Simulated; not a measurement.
Run report: LiSiNH$_{4}$S, single-point calculation

- system: LiSiNH$_{4}$S
- method: RHF-CCSD(T), frozen core/def2-TZVPP

The geometry is a minimum found at another level. The geometry comes from this level: PBE0-D4/def2-TZVP.

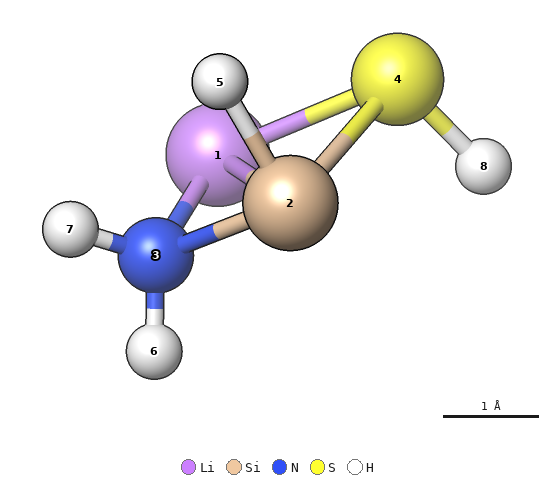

The input geometry (ball-and-stick view, seen at an oblique angle; atoms are numbered from 1 in the order of the input). Sticks mark near contacts.

**Summary**

| quantity | value |
| --- | --- |
| outcome | converged |
| total energy | −20447.7294 eV |
| mean-field energy | −20430.4556 eV |
| CCSD correlation | −16.5942 eV |
| (T) correction | −0.6797 eV |
| T1 diagnostic | 0.012 |
| SCF solution under orbital rotations | stable |
| hardware | 2 threads of Intel Xeon @ 2.50GHz, 11 GiB of memory available, shared host |
| wall time | 60 s (CPU time 1.9 min) |
| peak memory | 2 GiB |

**Input**
```yaml
crystal:
  periodic: [false, false, false]
  atoms:
    - {symbol: Li, position_ang: [0.305162, 0.445723, -1.457868]}
    - {symbol: Si, position_ang: [-0.405278, -0.481828, 1.014482]}
    - {symbol: N, position_ang: [0.886502, 0.730111, 0.332278]}
    - {symbol: S, position_ang: [-1.435211, -0.960922, -1.030194]}
    - {symbol: H, position_ang: [0.500371, -1.683173, 0.739499]}
    - {symbol: H, position_ang: [0.780285, 1.631919, 0.780221]}
    - {symbol: H, position_ang: [1.826583, 0.415933, 0.549179]}
    - {symbol: H, position_ang: [-2.458423, -0.097762, -0.927608]}
basis:
  gaussian: {orbitals: def2-TZVPP}
correlation: {method: ccsd_t}
```

Run as:
```bash
dft run in.yaml --threads 2 --pin off --events-out ev --progress --plain --max-ram 4352MiB
```

**Log**
```
Functional definition: HF
  name "HF"
  cite "Fock, Z. Phys. 61, 126 (1930) doi:10.1007/BF01340294"
  parent pbe
  exchange = exact_x
  correlation = 0
1127 factors; integrals over basis functions are off by at most 9.9e-4 eV
mean field evaluation 1: about -20426.8991 eV, gradient 3.8e1 eV
mean field evaluation 2: about -20427.1120 eV, gradient 3.8e1 eV
mean field evaluation 4: about -20430.3928 eV, gradient 3.1e0 eV
mean field evaluation 8: about -20430.4548 eV, gradient 2.9e-1 eV
mean field evaluation 16: about -20430.4556 eV, gradient 1.1e-6 eV
mean field -20430.45555721 eV, -750.8053934674 hartree, gradient 1.1e-6 eV, S^2 0.000000; 0 other end points of the search recorded, 0 dependent functions left out
11 core orbitals not correlated: weight in the atoms' cores, before any rotation towards them, 1.000 or more for the frozen orbitals, at most 0.000 for the correlated occupied ones
reference -20430.45555721 eV, -750.8053934674 hartree; 11, 11 occupied and 168, 168 virtual orbitals, 1127 factors
second order -15.37489080 eV of doubles, -0.00000000 eV of singles
cycle   1  -16.11723084 eV  change   -7.4e-1 eV  update   8.7e-2
cycle   2  -16.54172961 eV  change   -4.2e-1 eV  update   2.8e-2
cycle   3  -16.60391242 eV  change   -6.2e-2 eV  update   1.2e-2
cycle   4  -16.59535561 eV  change    8.6e-3 eV  update   3.5e-3
cycle   5  -16.59431745 eV  change    1.0e-3 eV  update   1.6e-3
cycle   6  -16.59436051 eV  change   -4.3e-5 eV  update   5.8e-4
cycle   7  -16.59417904 eV  change    1.8e-4 eV  update   2.5e-4
cycle   8  -16.59416687 eV  change    1.2e-5 eV  update   8.6e-5
cycle   9  -16.59418182 eV  change   -1.5e-5 eV  update   3.0e-5
cycle  10  -16.59416929 eV  change    1.3e-5 eV  update   1.2e-5
```

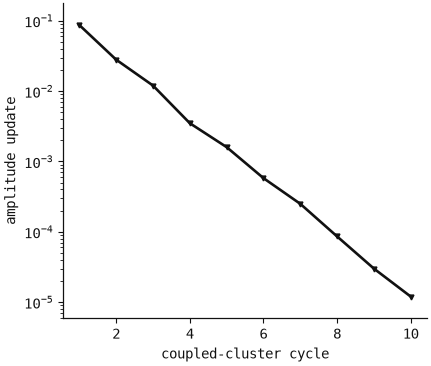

Convergence of the coupled-cluster equations: amplitude update against the coupled-cluster cycle. The residual falls at every step.

```
perturbative correction -0.67965705 eV, -0.0249769361 hartree
Total energy: -20447.72938356 eV, -751.4401948770 hartree
```
